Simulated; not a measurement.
# Thermal expansion of SrO

SrO in the cubic space group Fm3̄m, a = 5.064 Å. Computed with LDA phonons in the quasi-harmonic approximation.

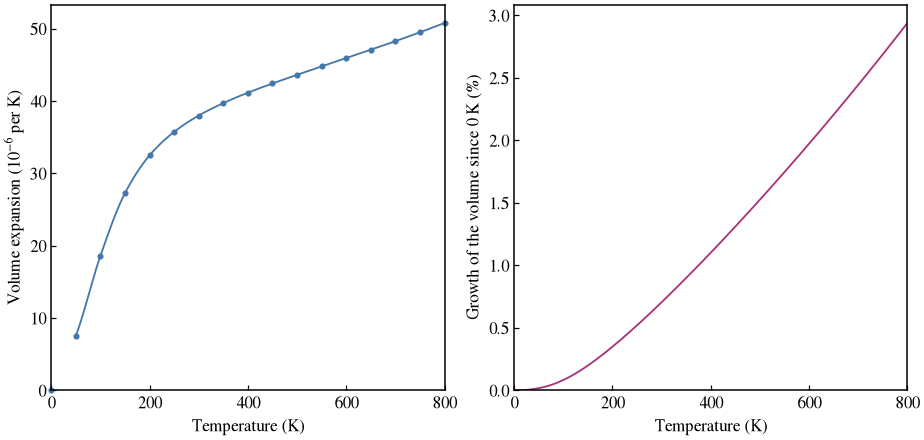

At 300 K the volume grows by 38.0 × 10⁻⁶ per kelvin, which is 12.7 × 10⁻⁶ for a length. From 0 to 800 K the volume grows by 2.94 % in all. The quasi-harmonic approximation behind this lets the phonons depend on the volume and on nothing else, which fails near melting.

Wall times in the study that this comes from, which may hold more runs than are used here (unnamed code, LDA, SrO, 2 atoms), all on 4 threads of Arm Neoverse V1, shared host:

| run | k-mesh | cutoff | q-mesh | runs | wall time |
| --- | --- | --- | --- | --- | --- |
| SCF | 6×6×6 | 420 eV | – | 1 | 0.86 s |
| cell relaxation | 8×8×8 | 420 eV | – | 2 | 1.2 to 2.4 s each |
| DFPT phonons and thermal expansion | 8×8×8 | 487.2 eV | 2×2×2 | 1 | 72 s |
